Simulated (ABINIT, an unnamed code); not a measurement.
# Excitons of NaHO (P4/nmm): kernels and approximations, part 3 of 3

Wanted: excitons and ε₂ of NaHO (P4/nmm).

ABINIT 10.8.3 and the unnamed code; LDA and many-body steps on it, plane waves. Known limits of the many-body steps: not at the basis limit; coarse k mesh; bindings not settled in the k mesh.

So far. Step 12 (Empty states on the mesh, 4×4×6 mesh, 34 bands): On this mesh the gap is 3.341 eV.

**13. Denser, shifted k mesh (4×4×6)**

This step: Bethe-Salpeter equation on LDA with a scissors shift, plane waves, norm-conserving pseudopotentials.

Input file run.abi:

```
acell 3*1.0 Angstrom
rprim 
  4.410346716200 0.000000000000 0.000000000000
  0.000000000000 4.410346716200 0.000000000000
  0.000000000000 0.000000000000 3.215392708200
ntypat 3
znucl 11 1 8
natom 6
typat 1 1 2 2 3 3
xred 
  0.000000000000 0.000000000000 0.000000000000
  0.500000000000 0.500000000000 0.000000000000
  0.000000000000 0.500000000000 0.535675870000
  0.500000000000 0.000000000000 0.464324130000
  0.000000000000 0.500000000000 0.235235840000
  0.500000000000 0.000000000000 0.764764160000
pp_dirpath "pseudos"
pseudos "Na.upf, H.upf, O.upf"
ecut 38
ngkpt 4 4 6
nshiftk 1
shiftk 0.11 0.21 0.31
kptopt 3
chksymbreak 0
istwfk *1
occopt 1
irdwfk 1
optdriver 99
bs_calctype 1
mbpt_sciss 3.017 eV
bs_loband 11
nband 18
bs_exchange_term 1
bs_coulomb_term 21
bs_coupling 0
bs_algorithm 2
bs_freq_mesh 0 12 0.1 eV
zcut 0.15 eV
ecuteps 3
ecutwfn 19
inclvkb 2
mdf_epsinf 2.44
irdden 1
bs_haydock_niter 300
bs_haydock_tol -0.02 0
indata_prefix "in"
outdata_prefix "out"
tmpdata_prefix "tmp"
```

Started as:

```
OMP_NUM_THREADS=1 mpirun -n 4 abinit run.abi > log
```

Numbers of over 12 decimals in the logs are rounded to 6 here.

Log:

```text
.Version 10.8.3 of ABINIT. v10.8.2 released Aug 2026.

 Symmetries : space group P4/n m m (#129); Bravais tP (primitive tetrag.)
[... echo of the input left out ...]
== DATASET  1 ==================================================================
-   mpi_nproc: 4, omp_nthreads: 1 (-1 if OMP is not activated)

--- !DatasetInfo
iteration_state: {dtset: 1, }
dimensions: {natom: 6, nkpt: 96, mband: 18, nsppol: 1, nspinor: 1, nspden: 1, mpw: 1691, }
cutoff_energies: {ecut:  19.0, pawecutdg:  -1.0, }
[...]
0.1000   1.7701   0.0007   1.5249   0.0002   1.7073   0.0005
   0.2000   1.7708   0.0013   1.5251   0.0004   1.7077   0.0009
[...]
0.8000   1.7846   0.0057   1.5286   0.0014   1.7173   0.0039
   0.9000   1.7886   0.0065   1.5296   0.0016   1.7201   0.0044

== END DATASET(S) ==============================================================
================================================================================

 -outvars: echo values of variables after computation  --------
           etotal      0.0000000000E+00
            nband          18
             nkpt          96
          spgroup         129
 [... the other variables as echoed above ...]

 Calculation completed.
```

Numbers from this step:

| Quantity | Value |
| --- | --- |
| direct gap of the transition levels | 6.402 eV |
| transitions in the window | 1152 |
| Coulomb term of one mesh cell | 0.9226 eV |

The ε₂ has structure finer than the step of the table below, so its rows give means over 1 eV, whole bins alone (the curve runs from 0 to 11.9 eV). Peaks (eV: height): BSE 5.2: 3.80, 8.3: 2.10; no electron-hole interaction 6.7: 0.560, 8.1: 1.04, 10.6: 1.30; Kohn-Sham, no shift 5.1: 1.03, 7.5: 1.31, 9.3: 1.56.

Mean over the three Cartesian directions of q; broadening 0.15 eV; transition window only. Limits: finite bands, cutoff and mesh; exciton not shown settled in the k mesh. Table of ε₂ by photon energy; means over each step:

| photon energy (eV) | BSE | no electron-hole interaction | Kohn-Sham, no shift |
| --- | --- | --- | --- |
| 1 | 0.00507 | 0.00181 | 0.00758 |
| 2 | 0.0123 | 0.00397 | 0.0221 |
| 3 | 0.0275 | 0.00699 | 0.192 |
| 4 | 0.0883 | 0.0122 | 0.568 |
| 5 | 1.51 | 0.0251 | 0.899 |
| 6 | 1.01 | 0.187 | 0.996 |
| 7 | 0.625 | 0.563 | 1.19 |
| 8 | 1.24 | 0.903 | 1.20 |
| 9 | 1.12 | 0.992 | 1.25 |
| 10 | 0.900 | 1.19 | 0.890 |
| 11 | 0.764 | 1.21 | 0.546 |

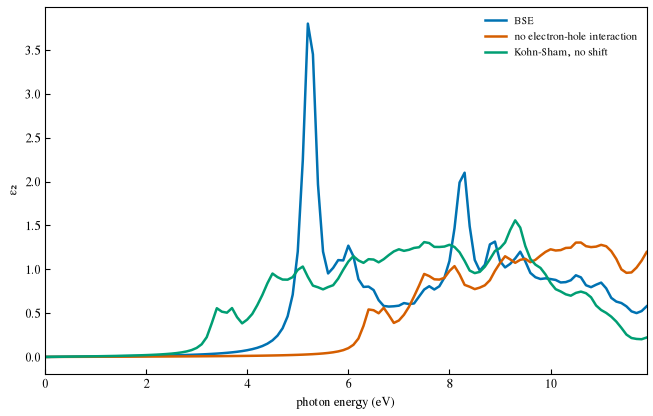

ε₂, plotted against photon energy.

**14. Window without empty bands**

Changes to run.abi since step 13:

```diff
@@ -19,6 +19,6 @@
 ecut 38
-ngkpt 4 4 6
+ngkpt 2 2 4
 nshiftk 1
-shiftk 0.11 0.21 0.31
-kptopt 3
+shiftk 0 0 0
+kptopt 1
 chksymbreak 0
@@ -30,17 +30,14 @@
 mbpt_sciss 3.017 eV
-bs_loband 11
-nband 18
+bs_loband 13
+nband 16
 bs_exchange_term 1
-bs_coulomb_term 21
+bs_coulomb_term 11
 bs_coupling 0
-bs_algorithm 2
-bs_freq_mesh 0 12 0.1 eV
+bs_algorithm 1
+bs_freq_mesh 0 9 0.05 eV
 zcut 0.15 eV
-ecuteps 3
+ecuteps 3.6
 ecutwfn 19
 inclvkb 2
-mdf_epsinf 2.44
-irdden 1
-bs_haydock_niter 300
-bs_haydock_tol -0.02 0
+irdscr 1
 indata_prefix "in"
```

Log:

```text
.Version 10.8.3 of ABINIT. v10.8.2 released Aug 2026.

 Symmetries : space group P4/n m m (#129); Bravais tP (primitive tetrag.)
================================================================================
 Values of the parameters that define the memory need of the present run
     intxc =       0    ionmov =       0      iscf =       7    lmnmax =       5
     lnmax =       5     mgfft =      36  mpssoang =       3    mqgrid =    3001
     natom =       6  nloc_mem =       1    nspden =       1   nspinor =       1
    nsppol =       1      nsym =      16    n1xccc =    2501    ntypat =       3
    occopt =       1   xclevel =       1
-    mband =          16        mffmem =           1         mkmem =           3
       mpw =        1696          nfft =       31104          nkpt =           9
================================================================================
  Rough estimation (10% accuracy) of disk space for files :
================================================================================

--------------------------------------------------------------------------------
------------- Echo of variables that govern the present computation ------------
--------------------------------------------------------------------------------
 -outvars: echo values of preprocessed input variables --------
            acell      1.8897261259E+00  1.8897261259E+00  1.8897261259E+00 Bohr

     bs_algorithm           1
     bs_freq_mesh      0.00000000E+00  3.30743900E-01  1.83746611E-03 Hartree
        bs_loband          13
      chksymbreak           0
             ecut      1.90000000E+01 Hartree
          ecuteps      3.60000000E+00 Hartree
          ecutwfn      1.90000000E+01 Hartree
-          fftalg         312
           irdscr           1
[...]
12 -1012 1 -1 1180                            pspcod,pspxc,lmax,lloc,mmax
     nproj     2     1     0
  pspatm : epsatm=    0.35439867
         --- l  ekb(1:nproj) -->
[...]
1   -0.275071
 pspatm: atomic psp has been read  and splines computed

- O Generated using ONCVPSP code by D. R. Hamann
-  8.00000   6.00000  201201                  znucl, zion, pspdat
12 -1012 2 -1 926                             pspcod,pspxc,lmax,lloc,mmax
     nproj     2     2     1
  pspatm : epsatm=    6.27558587
         --- l  ekb(1:nproj) -->
             0    6.026028    0.816167
             1   -4.798959   -1.172522
             2   -1.033686
 pspatm: atomic psp has been read  and splines computed

   1.02423282E+03                                ecore*ucvol(ha*bohr**3)
--------------------------------------------------------------------------------

 ==== K-mesh for the wavefunctions ====
 Number of points in the irreducible wedge :     9
 Reduced coordinates and weights :

     1)     0.00000000E+00  0.00000000E+00  0.00000000E+00       0.06250
     2)     5.00000000E-01  0.00000000E+00  0.00000000E+00       0.12500
     3)     5.00000000E-01  5.00000000E-01  0.00000000E+00       0.06250
[...]
Together with 16 symmetry operations and time-reversal symmetry
 yields    16 points in the full Brillouin Zone.

 ==== Q-mesh for the screening function ====
 Number of points in the irreducible wedge :     9
 Reduced coordinates and weights :

[...]
8)     5.00000000E-01  0.00000000E+00  5.00000000E-01       0.12500
     9)     5.00000000E-01  5.00000000E-01  5.00000000E-01       0.06250

 Together with 16 symmetry operations and time-reversal symmetry
 yields    16 points in the full Brillouin Zone.

--- !ERROR
message: |
    BSp%nbnds cannot be smaller than homo
    while BSp%nbnds = 16 and Dtset%nelect =    32.00

--- !ERROR
message: |
    BSp%nbnds cannot be smaller than homo
    while BSp%nbnds = 16 and Dtset%nelect =    32.00

--- from the log ---
BSp%nbnds cannot be smaller than homo
    while BSp%nbnds = 16 and Dtset%nelect =    32.00
```

The run stopped with an error.

The program's words: BSp%nbnds cannot be smaller than homo while BSp%nbnds = 16 and Dtset%nelect =    32.00

The fault put into this input: window without empty bands.

**15. The runs together**

```
                           run   mesh  transitions  broadening (eV)  direct gap (eV)  lowest state (eV)  binding (eV)  mesh cell's term (eV)  tallest peak (eV)  height
                      excitons  2×2×4          192             0.15            6.258              4.528         1.730                  1.751               4.50    5.16
    triplet (no exchange term)  2×2×4          128             0.15            6.258              4.445         1.812                  1.751                  -       -
           beyond Tamm-Dancoff  2×2×4          128             0.15            6.258              4.530         1.728                  1.751               4.50    5.10
               model screening  2×2×4          192             0.15            6.258                  -             -                  1.676               4.60    4.99
denser, shifted k mesh (4×4×4)  4×4×4          768             0.15            6.498                  -             -                  1.056               5.30    3.97
denser, shifted k mesh (4×4×6)  4×4×6         1152             0.15            6.402                  -             -                  0.923               5.20    3.80
```

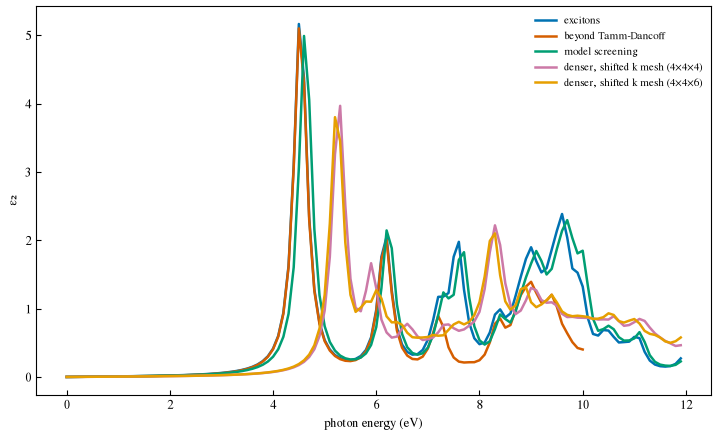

The spectra of the runs.

**16. What came out**

```json
{"excitons": "lowest state 4.528 eV (not settled in the k mesh)", "triplet (no exchange term)": "lowest state 4.445 eV (not settled in the k mesh)", "beyond Tamm-Dancoff": "lowest state 4.530 eV (not settled in the k mesh)", "model screening": "tallest peak 4.6 eV", "denser, shifted k mesh (4×4×4)": "tallest peak 5.3 eV", "denser, shifted k mesh (4×4×6)": "tallest peak 5.2 eV"}
```

**Reading.** On the 2×2×4 mesh the lowest exciton lies at 4.528 eV, 1.730 eV below the direct gap; one cell of the mesh carries a screened Coulomb term of 1.75 eV by a cubic estimate, rough for this lattice, so this binding is not shown settled. Triplet (no exchange term), against «excitons (2×2×4)»: the lowest state moves by −0.083 eV (keys changed: bs_loband, bs_exchange_term and bs_freq_mesh). Triplets are dark. Beyond Tamm-Dancoff, against «excitons (2×2×4)»: the lowest state stays within 0.01 eV (keys changed: bs_loband, bs_coupling and bs_freq_mesh). Model screening, against «excitons (2×2×4)»: the tallest peak goes from 4.50 eV to 4.60 eV (keys changed: bs_coulomb_term, bs_algorithm, irdscr, mdf_epsinf, irdden, bs_haydock_niter and bs_haydock_tol). Denser, shifted k mesh (4×4×4), against «model screening (2×2×4)»: the tallest peak goes from 4.60 eV to 5.30 eV (keys changed: ngkpt, shiftk, kptopt and ecuteps). Denser, shifted k mesh (4×4×6), against «denser, shifted k mesh (4×4×4)»: the tallest peak goes from 5.30 eV to 5.20 eV (keys changed: ngkpt). For «beyond Tamm-Dancoff» the program prints the energy to 0.01 eV alone, so further digits and smaller shifts mean nothing. A rigid shift treats all transitions alike. In the G0W0 table the openings from the upper filled bands to the empty bands at the same k run from +3.04 to +3.50 eV (median +3.30), where the shift is +3.02 eV, so peaks stand off by such differences. Lines within a few meV of each other can be one level split by numerical noise, or distinct levels. Screening is static and electronic alone, and only transitions inside the band window count. The 2×2×4 mesh is coarse for this cell, which bears on the long-range parts of exchange and screening.

[Paths, hosts, dates, memory and timing lines, banners, echoed tables and standing remarks are left out of the program output.]

[Logs are printed without paths, hosts, clocks, repeated set-up lines and the standing remarks that a program may print on its own settings, such as how far it seeks lower states.]

[Runs of the session that timed out or met a known fault of the program may be left out.]

[Hosts, paths, dates, database ids (printed as entryN), source tags and the programs' standing remarks are cut or masked in the printed files.]

[G0W0 gaps are taken among the corrected bands and points alone; a level outside them can change the order at an edge.]

[Where the unnamed code stands beside ABINIT at settings called matched, ABINIT's density can come from a denser mesh and the files from another edition; pairs whose starting gaps differed by over 0.03 eV were left out, so agreement reads better than it is.]
